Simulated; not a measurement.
# Electron bands of SiF₄

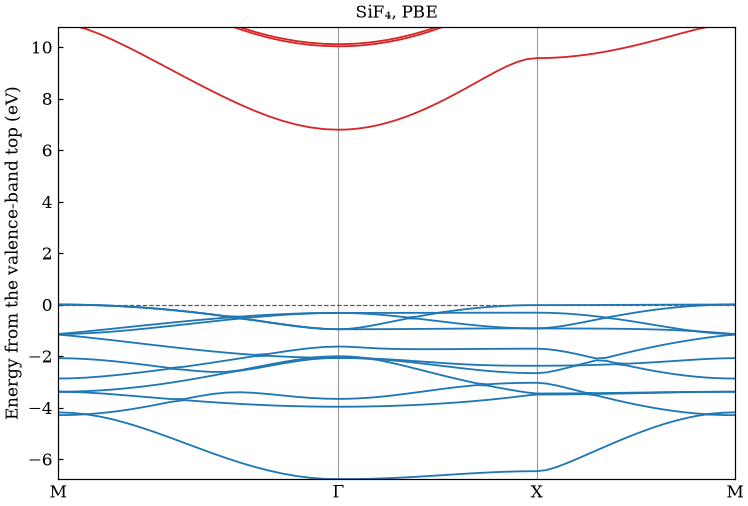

A single layer of SiF₄ with an oblique cell, 3.2 Å from its lowest to its highest nuclei, with a = 3.606 Å and b = 5.100 Å in the plane at 45.0°. The plot shows bands taken from a PBE calculation by the program (a plane-wave cutoff of 420 eV and 10 × 10 × 1 k-points). Zero is the top of the valence band.

On the lines shown, the highest filled state is at M, the lowest empty one at Γ. That makes an indirect gap of 6.79 eV. Vertical transitions start at 7.11 eV, at Γ. PBE as a rule gives too small a gap, so the measured one is probably larger.

| point | highest filled (eV) | lowest empty (eV) | difference (eV) |
| --- | --- | --- | --- |
| M | 0.00 | 10.90 | 10.90 |
| Γ | −0.33 | 6.79 | 7.11 |
| X | −0.02 | 9.57 | 9.59 |

Some of these levels lie outside the frame of the plot.

Measured cost: 2 s on 4 threads of Intel Xeon 6975P-C (Granite Rapids), shared host (SCF and bands, PBE, SiF4, 5 atoms, k-mesh 10×10×1, cutoff 420 eV).
